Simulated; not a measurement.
# The substitutional impurity Pb_Li in LiF (Fm-3m) at charge 0

Aim: the structure, spin and electronic states of Pb_Li in LiF (Fm-3m) with charge 0. The model is a cell of 54 host atoms with 1 Li taken out and 1 Pb put in.

Method: plane-wave PAW DFT, PBEsol; relaxation and single points of a defect supercell.

**1. The structure**

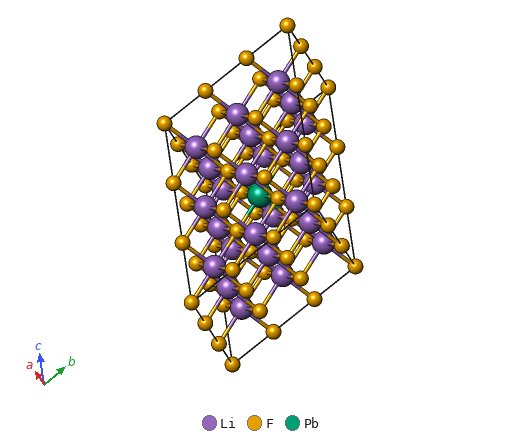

Start, viewed from a free direction; lithium purple, fluorine orange, lead teal. Bonds to atoms that aren't drawn are left out. Some periodic images of atoms are drawn too.

The cell holds 54 atoms: 26 Li, 27 F and 1 Pb. Cell: a = 8.499 Å, b = 8.499 Å, c = 8.499 Å, α = 60.0°, β = 60.0°, γ = 60.0°. It derives from LiF (space group Fm-3m). Nearest the centre at fractional (0.667, 0.667, 0.333): Pb51 at 0.00 Å, F32 at 2.00 Å, F34 at 2.00 Å, F28 at 2.00 Å, F44 at 2.00 Å, F46 at 2.00 Å, F50 at 2.00 Å, Li35 at 2.83 Å.

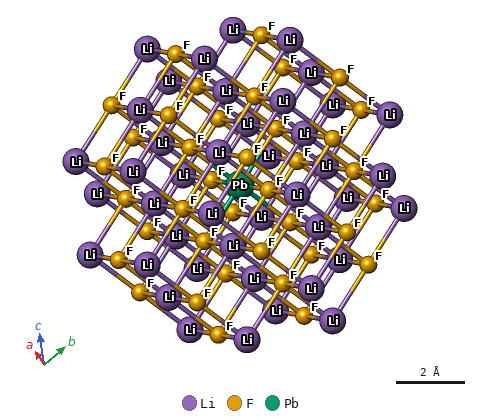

The atoms within 5 Å of the centre.

As a file:

```xyz
54
Lattice="0.0000 6.0099 6.0099 6.0099 0.0000 6.0099 6.0099 6.0099 0.0000" Properties=species:S:1:pos:R:3 pbc="T T T"
Li    0.0000    0.0000    0.0000
F     2.0033    2.0033    2.0033
Li    2.0033    2.0033    0.0000
F     4.0066    4.0066    2.0033
Li    4.0066    4.0066    0.0000
F     6.0099    6.0099    2.0033
Li    2.0033    0.0000    2.0033
F     4.0066    2.0033    4.0066
Li    4.0066    2.0033    2.0033
F     6.0099    4.0066    4.0066
Li    6.0099    4.0066    2.0033
F     8.0132    6.0099    4.0066
Li    4.0066    0.0000    4.0066
F     6.0099    2.0033    6.0099
Li    6.0099    2.0033    4.0066
F     8.0132    4.0066    6.0099
Li    8.0132    4.0066    4.0066
F    10.0165    6.0099    6.0099
Li    0.0000    2.0033    2.0033
F     2.0033    4.0066    4.0066
Li    2.0033    4.0066    2.0033
F     4.0066    6.0099    4.0066
Li    4.0066    6.0099    2.0033
F     6.0099    8.0132    4.0066
Li    2.0033    2.0033    4.0066
F     4.0066    4.0066    6.0099
Li    4.0066    4.0066    4.0066
F     6.0099    6.0099    6.0099
Li    6.0099    6.0099    4.0066
F     8.0132    8.0132    6.0099
Li    4.0066    2.0033    6.0099
F     6.0099    4.0066    8.0132
Li    6.0099    4.0066    6.0099
F     8.0132    6.0099    8.0132
Li    8.0132    6.0099    6.0099
F    10.0165    8.0132    8.0132
Li    0.0000    4.0066    4.0066
F     2.0033    6.0099    6.0099
Li    2.0033    6.0099    4.0066
F     4.0066    8.0132    6.0099
Li    4.0066    8.0132    4.0066
F     6.0099   10.0165    6.0099
Li    2.0033    4.0066    6.0099
F     4.0066    6.0099    8.0132
Li    4.0066    6.0099    6.0099
F     6.0099    8.0132    8.0132
Li    6.0099    8.0132    6.0099
F     8.0132   10.0165    8.0132
Li    4.0066    4.0066    8.0132
F     6.0099    6.0099   10.0165
Pb    6.0099    6.0099    8.0132
F     8.0132    8.0132   10.0165
Li    8.0132    8.0132    8.0132
F    10.0165   10.0165   10.0165
```

Known beforehand: the electronic dielectric constant, 2.09, and the static one, 9.46, from a response run on this crystal (DFPT, PBEsol) at that run's own cell.

The cell's shortest repeat is 8.5 Å.

The total moment is held at 1 μB.

**2. Geometry, PBEsol**

Each atom starts 0.05 Å or so off its site in a random direction: a symmetric start keeps its symmetry, and would miss off-centre moves and Jahn–Teller distortions. Forces are taken at one point at (¼, ¼, ¼). The electron count is odd, so at least one spin is unpaired; this run locks the moment at 1 μB.

Contents of q0_M1.relax/input.yaml:

```yaml
crystal:
  lattice:
    - [0.0, 2.00329385, 2.00329385]
    - [2.00329385, 0.0, 2.00329385]
    - [2.00329385, 2.00329385, 0.0]
  atoms:
    - { symbol: Li, position: [0.0, 0.0, 0.0] }
    - { symbol: F, position: [0.5, 0.5, 0.5] }
  supercell: [3, 3, 3]
  defects: [{ substitution: { at: 50, symbol: Pb } }]
basis:
  ecutwfc: 420
  xc_grid: 2
hamiltonian:
  xc: pbesol
  pseudopotentials: { kind: paw, paw: { folder: soft_1 }, xc_functional: pbe }
kpoints:
  mp_grid: { grid: [1, 1, 1], shift: [0.25, 0.25, 0.25] }
magnetization:
  spin_polarized: true
  initial_magnetization: 1
  spin_locking: { lock_magnetization: hard }
scf:
  occupations: { method: fixed }
  max_iter: 60
output:
  forces: true
  charged_corrections: { epsilon: 2.09, static_epsilon: 9.46 }
relax:
  f_tol: 0.02
  max_steps: 80
  random_displacement: { amplitude: 0.05, seed: 3823 }
checkpoint:
  write: "../q0_M1.relax.run"
  compress: false
  write_wavefunctions: true
  write_every: 100000
```

Run with:

```
$ dft run input.yaml --threads 4 --pin off --max-ram 7536MiB --backend cpu --events-out ev --progress --plain --runs-dir out
```

Numbers of over 12 decimals in the logs are rounded to 6 here.

Output:

```text
[... repeated set-up lines and file paths are left out, and long positions are rounded to six places ...]
Engine: dft, aarch64-unknown-linux-gnu
Pseudopotentials: kind: paw
Pseudopotential: Li, paw, valence charge 3, recommended cutoff 420 eV (normal), soft_1/Li.paw
Pseudopotential: F, paw, valence charge 7, recommended cutoff 420 eV (normal), soft_1/F.paw
Pseudopotential: Pb, paw, valence charge 14, recommended cutoff 420 eV (normal), soft_1/Pb.paw
Functional definition: PBEsol
  exchange = pbesol_x
  correlation = pbesol_c
Crystal: 54 atoms, lattice volume = 434.138 Å³
Basis set: ecut = 420 eV, 8441 PW (Γ), exchange–correlation on 120×120×120 points (8 copies of the dense FFT grid, shifted against one another)
Bands: 195, of which v1, the nominal top of the filled ones, is band 141 counted from 1 (140 counted from 0)
Symmetry: 1 space group operations
k-points: 1
Non-local potential: Li, projectors of the file, l = 0: 3, l = 1: 2, l = 2: 1
Non-local potential: F, projectors of the file, l = 0: 2, l = 1: 2, l = 2: 1
Non-local potential: Pb, projectors of the file, l = 0: 2, l = 1: 2, l = 2: 2, l = 3: 1
PAW form: soft (Blöchl's): semilocal exchange-correlation on the pseudo side does not see the compensation charge
PAW frozen core: F, regenerated for the run's functional, and the local potential with it (the file was generated under x = pbe(κ = 0.804, μ = 0.219515), c = pbe(β = 0.066725))
PAW frozen core: Pb, regenerated for the run's functional, and the local potential with it (the file was generated under x = pbe(κ = 0.804, μ = 0.219515), c = pbe(β = 0.066725))
PAW one-centre angular grid: Li, 110 points (default); XC on 64 Gauss nodes
PAW one-centre angular grid: F, 110 points (default); XC on 64 Gauss nodes
PAW one-centre angular grid: Pb, 590 points (default); XC on 64 Gauss nodes
Initial density: superposition of atomic densities (chi_scale 0.1, normalization cell, long waves kept (reshape's long-wave potential 0.30 eV rms))
Starting moments: Σ|m| = 1 μB on 54 of 54 sites
Initial wavefunctions: pseudopotential atomic-orbital guess
Functional: x = pbesol(κ = 0.804, μ = 0.123457), c = pbesol(β = 0.046)
SCF iter   1: F=—  HF=-38714.487849 eV  |F-HF|=—  |Δ(HF+E_count)|=         —  Δρ=3.52e-2 (↑3.34e-2 ↓3.52e-2)  dr2=1.35e1  dr2_m=5.68e-2  M=1.000 μB ∫|m|=1.005 μB  β_m=0.30  ethr=3.10e-3  ⟨swp⟩=5.0  Hψ=1267  notcnv=0  defer=102
preconditioner: auto → Resta (q_TF=auto, 2.537 Å⁻¹)  ε∞=3.3  [insulator: Δε(μ)=0.293 eV  Ē_g=15.049 eV  n_scr=112 (ndim 8)  ℏωp=22.9 eV  f_vac=0.000  ε∞_Penn≈3.3]
spin=Collinear: Resta preconditioning applied to the charge; magnetization (m = ρ↑ − ρ↓) channel mixes plain (no charge-response kernel on spin).
SCF iter   2: F=—  HF=-38713.648176 eV  |F-HF|=—  |Δ(HF+E_count)|=   8.40e-1  Δρ=2.32e-2 (↑2.13e-2 ↓2.32e-2)  dr2=5.43e0  dr2_m=2.49e-2  M=1.000 μB ∫|m|=1.008 μB  β_m=0.52  ethr=3.10e-3  ⟨swp⟩=3.0  Hψ=593  notcnv=0  defer=104
SCF iter   3: F=—  HF=-38714.373255 eV  |F-HF|=—  |Δ(HF+E_count)|=   7.25e-1  Δρ=7.26e-3 (↑6.70e-3 ↓7.26e-3)  dr2=5.62e-1  dr2_m=1.40e-3  M=1.000 μB ∫|m|=1.029 μB  β_m=0.61  ethr=1.93e-3  ⟨swp⟩=3.0  Hψ=481  notcnv=0  defer=102
SCF iter   4: F=—  HF=-38714.431210 eV  |F-HF|=—  |Δ(HF+E_count)|=   5.80e-2  Δρ=1.49e-3 (↑1.46e-3 ↓1.49e-3)  dr2=3.02e-2  dr2_m=1.12e-4  M=1.000 μB ∫|m|=1.045 μB  β_m=0.70  ethr=2.00e-4  ⟨swp⟩=3.0  Hψ=540  notcnv=0  defer=105
SCF iter   5: F=—  HF=-38714.447082 eV  |F-HF|=—  |Δ(HF+E_count)|=   1.59e-2  Δρ=5.01e-4 (↑5.01e-4 ↓4.89e-4)  dr2=1.80e-3  dr2_m=2.36e-5  M=1.000 μB ∫|m|=1.052 μB  β_m=0.84  ethr=1.07e-5  ⟨swp⟩=3.0  Hψ=583  notcnv=0  defer=105
SCF iter   6: F=—  HF=-38714.449942 eV  |F-HF|=—  |Δ(HF+E_count)|=   2.86e-3  Δρ=2.48e-4 (↑2.48e-4 ↓2.45e-4)  dr2=6.01e-4  dr2_m=2.81e-7  M=1.000 μB ∫|m|=1.053 μB  β_m=0.72  ethr=6.41e-7  ⟨swp⟩=3.0  Hψ=578  notcnv=0  defer=105
SCF iter   7: F=—  HF=-38714.449863 eV  |F-HF|=—  |Δ(HF+E_count)|=   7.94e-5  Δρ=6.31e-5 (↑5.71e-5 ↓6.31e-5)  dr2=3.80e-5  dr2_m=1.83e-7  M=1.000 μB ∫|m|=1.053 μB  β_m=0.76  ethr=2.14e-7  ⟨swp⟩=2.0  Hψ=525  notcnv=0  defer=105
SCF iter   8: F=-38714.449877 eV  HF=-38714.449877 eV  |F-HF|=3.73e-7  |Δ(HF+E_count)|=   1.42e-5  Δρ=1.33e-5 (↑1.23e-5 ↓1.33e-5)  dr2=1.91e-6  dr2_m=1.19e-8  M=1.000 μB ∫|m|=1.053 μB  ethr=3.56e-9  ⟨swp⟩=5.0  Hψ=1141  notcnv=0
SCF 1 converged in 8 iterations: F = -38714.449877 eV  dr2 = 1.91e-6
  greatest PAW one-centre occupation: 1.000 electrons in one spin orbital (limit 2), on the Li atom at site 48 (counted from 0), in its partial waves of l = 0
relax step   1: F+E_penalty+E_count = -38714.44987736 eV  Δ(F+E_penalty+E_count) = +0.000e0 eV  max|allowed force component| = 8.395e0 eV/Å  Δτ_max = 0.0000 Å  (8 SCF iters, dr2 threshold 1.00e-5 eV, accepted)
[... the SCF cycles and remarks between the steps are left out from here to the last step ...]
relax step   2: F+E_penalty+E_count = -38720.12076117 eV  Δ(F+E_penalty+E_count) = -5.671e0 eV  max|allowed force component| = 3.379e0 eV/Å  Δτ_max = 0.1974 Å  (6 SCF iters, dr2 threshold 1.00e-4 eV, accepted)
relax step   3: F+E_penalty+E_count = -38721.70992049 eV  Δ(F+E_penalty+E_count) = -1.589e0 eV  max|allowed force component| = 1.218e0 eV/Å  Δτ_max = 0.2000 Å  (6 SCF iters, dr2 threshold 1.00e-4 eV, accepted)
relax step   4: F+E_penalty+E_count = -38722.11537993 eV  Δ(F+E_penalty+E_count) = -4.055e-1 eV  max|allowed force component| = 2.014e-1 eV/Å  Δτ_max = 0.0969 Å  (5 SCF iters, dr2 threshold 1.00e-4 eV, accepted)
relax step   5: F+E_penalty+E_count = -38722.17098584 eV  Δ(F+E_penalty+E_count) = -5.561e-2 eV  max|allowed force component| = 3.262e-1 eV/Å  Δτ_max = 0.2000 Å  (8 SCF iters, dr2 threshold 2.54e-6 eV, accepted)
relax step   6: F+E_penalty+E_count = -38722.23025174 eV  Δ(F+E_penalty+E_count) = -5.927e-2 eV  max|allowed force component| = 9.312e-2 eV/Å  Δτ_max = 0.0824 Å  (7 SCF iters, dr2 threshold 6.65e-6 eV, accepted)
relax step   7: F+E_penalty+E_count = -38721.89825455 eV  Δ(F+E_penalty+E_count) = +3.320e-1 eV  max|allowed force component| = 4.815e-1 eV/Å  Δτ_max = 0.2000 Å  (8 SCF iters, dr2 threshold 7.07e-7 eV, rejected (line search))
relax step   8: F+E_penalty+E_count = -38722.24919323 eV  Δ(F+E_penalty+E_count) = -1.894e-2 eV  max|allowed force component| = 6.587e-2 eV/Å  Δτ_max = 0.0444 Å  (9 SCF iters, accepted)
relax step   9: F+E_penalty+E_count = -38722.25384809 eV  Δ(F+E_penalty+E_count) = -4.655e-3 eV  max|allowed force component| = 4.882e-2 eV/Å  Δτ_max = 0.0460 Å  (8 SCF iters, accepted)
relax step  10: F+E_penalty+E_count = -38722.25623613 eV  Δ(F+E_penalty+E_count) = -2.388e-3 eV  max|allowed force component| = 2.180e-2 eV/Å  Δτ_max = 0.0129 Å  (6 SCF iters, dr2 threshold 1.19e-6 eV, accepted)
SCF iter   1: F=—  HF=-38722.256054 eV  |F-HF|=—  |Δ(HF+E_count)|=         —  Δρ=2.13e-4 (↑2.13e-4 ↓2.05e-4)  dr2=2.16e-4  dr2_m=1.05e-5  M=1.000 μB ∫|m|=1.035 μB  β_m=0.30  ethr=6.69e-7  ⟨swp⟩=4.0  Hψ=732  notcnv=0  defer=105
SCF iter   2: F=—  HF=-38722.256071 eV  |F-HF|=—  |Δ(HF+E_count)|=   1.70e-5  Δρ=1.49e-4 (↑1.49e-4 ↓1.44e-4)  dr2=1.08e-4  dr2_m=5.27e-6  M=1.000 μB ∫|m|=1.035 μB  β_m=0.64  ethr=7.68e-8  ⟨swp⟩=1.0  Hψ=406  notcnv=0  defer=101
SCF iter   3: F=—  HF=-38722.256107 eV  |F-HF|=—  |Δ(HF+E_count)|=   3.59e-5  Δρ=2.20e-5 (↑2.20e-5 ↓2.11e-5)  dr2=5.88e-6  dr2_m=4.80e-8  M=1.000 μB ∫|m|=1.035 μB  β_m=0.62  ethr=3.85e-8  ⟨swp⟩=2.5  Hψ=514  notcnv=0  defer=100
SCF iter   4: F=—  HF=-38722.256704 eV  |F-HF|=—  |Δ(HF+E_count)|=   5.97e-4  Δρ=7.77e-6 (↑7.77e-6 ↓7.36e-6)  dr2=5.90e-7  dr2_m=6.00e-9  M=1.000 μB ∫|m|=1.035 μB  β_m=0.72  ethr=2.09e-9  ⟨swp⟩=2.0  Hψ=517  notcnv=0  defer=100
iter 5 did not close the SCF: its close was put off for a magnetic moment that had not settled (scf_convergence_deferred on its scf_iter line)
SCF iter   5: F=-38722.256704 eV  HF=-38722.256704 eV  |F-HF|=5.44e-9  |Δ(HF+E_count)|=   3.58e-8  Δρ=1.89e-6 (↑1.79e-6 ↓1.89e-6)  dr2=4.08e-8  dr2_m=8.19e-10  M=1.000 μB ∫|m|=1.035 μB  β_m=0.81  ethr=3.56e-11  ⟨swp⟩=4.5  Hψ=1126  notcnv=0
SCF iter   6: F=-38722.256704 eV  HF=-38722.256704 eV  |F-HF|=1.03e-8  |Δ(HF+E_count)|=   1.84e-8  Δρ=1.25e-6 (↑1.25e-6 ↓1.21e-6)  dr2=1.53e-8  dr2_m=1.53e-10  M=1.000 μB ∫|m|=1.035 μB  ethr=1.45e-11  ⟨swp⟩=2.0  Hψ=917  notcnv=0
SCF 11 converged in 6 iterations: F = -38722.256704 eV  dr2 = 1.53e-8
relax step  11: F+E_penalty+E_count = -38722.25670403 eV  Δ(F+E_penalty+E_count) = -4.679e-4 eV  max|allowed force component| = 8.565e-3 eV/Å  Δτ_max = 0.0067 Å  (6 SCF iters, accepted)
NSCF: frozen V_eff on 1 k-points
the band table was solved once a step of the walk had ended and its energy, with any forces and stress, was formed, with the checks that follow a solve (1935 applications of the Hamiltonian). They found nothing against the state; [...]
SCF converged after 6 iterations
Stability checked in part: among states of this total moment the steps that led to this state did not find it unstable. No probe was made; neither looks for a lower state of another moment (fixed_total_moment; see scf.lower_state_search)
Magnetization: 1.0000 μB (141.0000 up, 140.0000 down)
Absolute magnetization: 1.0378 μB (∫|ρ↑−ρ↓|, with the PAW one-centre terms)
Spin contamination: 0.0017 ħ² per cell (⟨S²⟩ above its minimum at these occupations)
Per-site moments (μB) at R_I (Å): [(0.000365877, 0.727569), (0.000137737, 0.792737), (0.000281905, 0.815382), [... 51 left out ...]
Free energy (F): -38722.256704 eV
Harris-Foulkes:  -38722.256704 eV  (|F-HF|=1.03e-8)
Internal energy: -38722.256704 eV  (E = F + TS)
E sigma→0 (E₀):  -38722.256704 eV
Fermi energy:    8.488353 (↑ 8.488353, ↓ 3.920793) eV
--- Per-component energies (eV) ---
  E_band       = -2943.175070
  E_kinetic    = 6124.711410
  E_local      = -18023.278282  (includes V_loc(G=0)·N_el)
  E_nonlocal   = 2171.813730
  E_hartree    = 6290.626613
  E_xc         = -2520.897548
  E_vxc        = -3131.153880  (∫ρ·V_xc dr)
  E_paw        = -16185.298439  (= ΣΔE_a)
  E_vpaw       = -2666.551655  (= ΣTr[D̂ρ^β])
  E_aug_tail   = 0.026239  (compensation charges beyond the density's cutoff)
  E_ewald      = -16581.168548
  E_core_change = 1.208122  (= ΣΔE_core)
  E_smearing   = -0.000000  (= −TS)
  E_closure    = -0.000000  (closes the sum)
  Σ components = -38722.256704   (vs F -38722.256704, Δ=0.00e0)
--- Forces (eV/Å), atoms counted from 1 ---
  atom   1  Li    -0.00092936    -0.00330941     0.00194044
  atom   2  F      0.00165308    -0.00189497     0.00073919
  [... 25 atoms left out ...]
  atom  28  F      0.00498552    -0.00386883     0.00821205
  [... 3 atoms left out ...]
  atom  32  F      0.00542400     0.00642726    -0.00237129
  [... 1 atom left out ...]
  atom  34  F      0.00283190    -0.00305129    -0.00234241
  atom  35  Li     0.00067673     0.00154039     0.00010854
  [... 8 atoms left out ...]
  atom  44  F     -0.00073989     0.00238295     0.00240051
  [... 1 atom left out ...]
  atom  46  F     -0.00059667    -0.00350608     0.00639626
  atom  47  Li    -0.00032171     0.00119198     0.00169340
  [... 2 atoms left out ...]
  atom  50  F      0.00140126     0.00856483    -0.00595959
  atom  51  Pb    -0.00545332    -0.00291234    -0.00741577
  [... 1 atom left out ...]
  atom  53  Li    -0.00214658     0.00036412     0.00003893
  [... 1 atom left out ...]
  max |Σ_I F_I| component: 3.01e-5 eV/Å
--- Band table (eV) ---
  k-point 0 ↑: bands = ["-38.5112", "-38.4980", "-38.4973", "-38.4893", [... 187 left out ...] "19.2193", "19.3435", "19.4854", "19.4930"]
  k-point 0 ↓: bands = ["-38.4954", "-38.4821", "-38.4817", "-38.4735", [... 187 left out ...] "19.3007", "19.3929", "19.6077", "19.6158"]
--- Relaxed structure (11 steps of the walk, 10 accepted, 0 SCFs on fresh bases) ---
  F+E_penalty+E_count = -38722.25670403 eV   max|allowed force component| = 8.565e-3 eV/Å
  atoms:
    - { symbol: Li, position: [0.006152, 0.007231, -0.006787] }
    - { symbol: F, position: [0.165108, 0.166044, 0.167694] }
    [... 25 atoms left out ...]
    - { symbol: F, position: [0.472148, 0.472089, 0.552735] }
    [... 3 atoms left out ...]
    - { symbol: F, position: [0.472012, 0.885063, 0.139722] }
    [... 1 atom left out ...]
    - { symbol: F, position: [0.445959, 0.861240, 0.529146] }
    - { symbol: Li, position: [0.317828, 0.666754, 0.682209] }
    [... 8 atoms left out ...]
    - { symbol: F, position: [0.883803, 0.472754, 0.140307] }
    [... 1 atom left out ...]
    - { symbol: F, position: [0.860008, 0.446018, 0.529460] }
    - { symbol: Li, position: [0.665686, 0.318682, 0.682465] }
    [... 2 atoms left out ...]
    - { symbol: F, position: [0.860151, 0.861999, 0.113180] }
    - { symbol: Pb, position: [0.667076, 0.667992, 0.335311] }
    [... 1 atom left out ...]
    - { symbol: Li, position: [0.665708, 0.667167, 0.678168] }
    [... 1 atom left out ...]
```

It took 83 s on 4 threads of Arm Neoverse V1, shared host; peak memory 1.3 GiB; 5.3 min of CPU time.

Step by step:

```
step  energy less that of the first step (eV)  largest force component (eV/Å)
   1                                   0.0000                          8.3946
   2                                  -5.6709                          3.3792
   3                                  -7.2600                          1.2184
   4                                  -7.6655                          0.2014
   5                                  -7.7211                          0.3262
   6                                  -7.7804                          0.0931
   7                                  -7.4484                          0.4815
   8                                  -7.7993                          0.0659
   9                                  -7.8040                          0.0488
  10                                  -7.8064                          0.0218
  11                                  -7.8068                          0.0086
```

Relaxation step 7 was tried and not accepted.

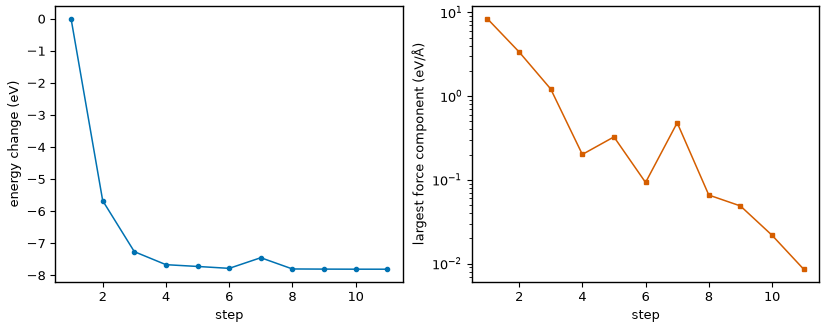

Energy and largest force along the relaxation.

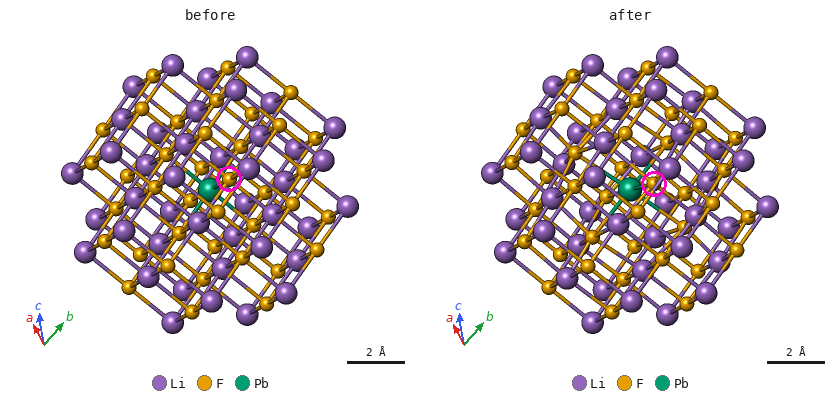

Before and after: the atoms that start within 5 Å of the centre. F50, which moves most, is ringed if it is among them.

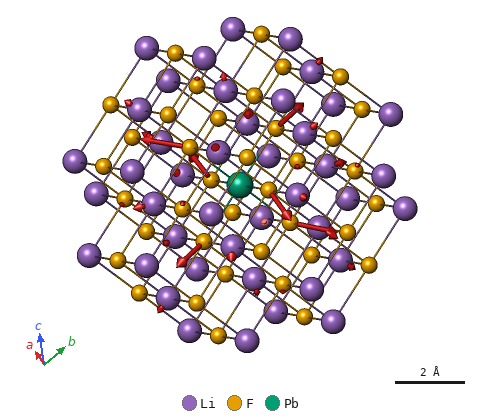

Displacements in the relaxation from the typed sites near the centre, exaggerated, the mean shift taken out; the longest in the cell stands for 0.41 Å.

The atoms that moved most (Å, from the sites as typed, ahead of the random displacement, the mean shift of all atoms taken out):

```csv
atom,dx,dy,dz,length
F50,-0.158,-0.162,0.337,0.406
F46,-0.156,0.335,-0.161,0.403
F34,0.334,-0.152,-0.154,0.398
F28,0.141,0.147,-0.332,0.390
F32,0.140,-0.332,0.146,0.389
F44,-0.331,0.143,0.143,0.387
Li37,-0.002,-0.091,0.087,0.126
Li47,-0.002,0.087,-0.091,0.126
```

The largest force component ends at 0.0086 eV/Å, within the tolerance of 0.02 eV/Å. The energy fell by 7.81 eV, counted from the randomly displaced start.

Neighbours of Pb51 at the end:

```
atom  distance (Å)
 F34         2.338
 F46         2.339
 F50         2.339
 F44         2.352
 F32         2.355
 F28         2.356
Li15         2.904
Li39         2.904
Li53         2.905
Li45         2.922
Li49         2.922
Li33         2.923
Li13         2.957
Li21         2.958
 Li9         2.958
Li37         2.958
```

(Continued in part 2 of 2.)

[Logs are printed without paths, hosts, clocks, repeated set-up lines and the standing remarks that a program may print on its own settings, such as how far it seeks lower states.]

[Hosts, paths, dates, database ids (printed as entryN), source tags and the programs' standing remarks are cut or masked in the printed files.]

[A defect's name tells the site on which it was built; relaxed atoms can leave that site.]

[For some hosts the program warned that the k-mesh of the response run may be too coarse for force constants and the static dielectric constant; such warnings are not shown here.]
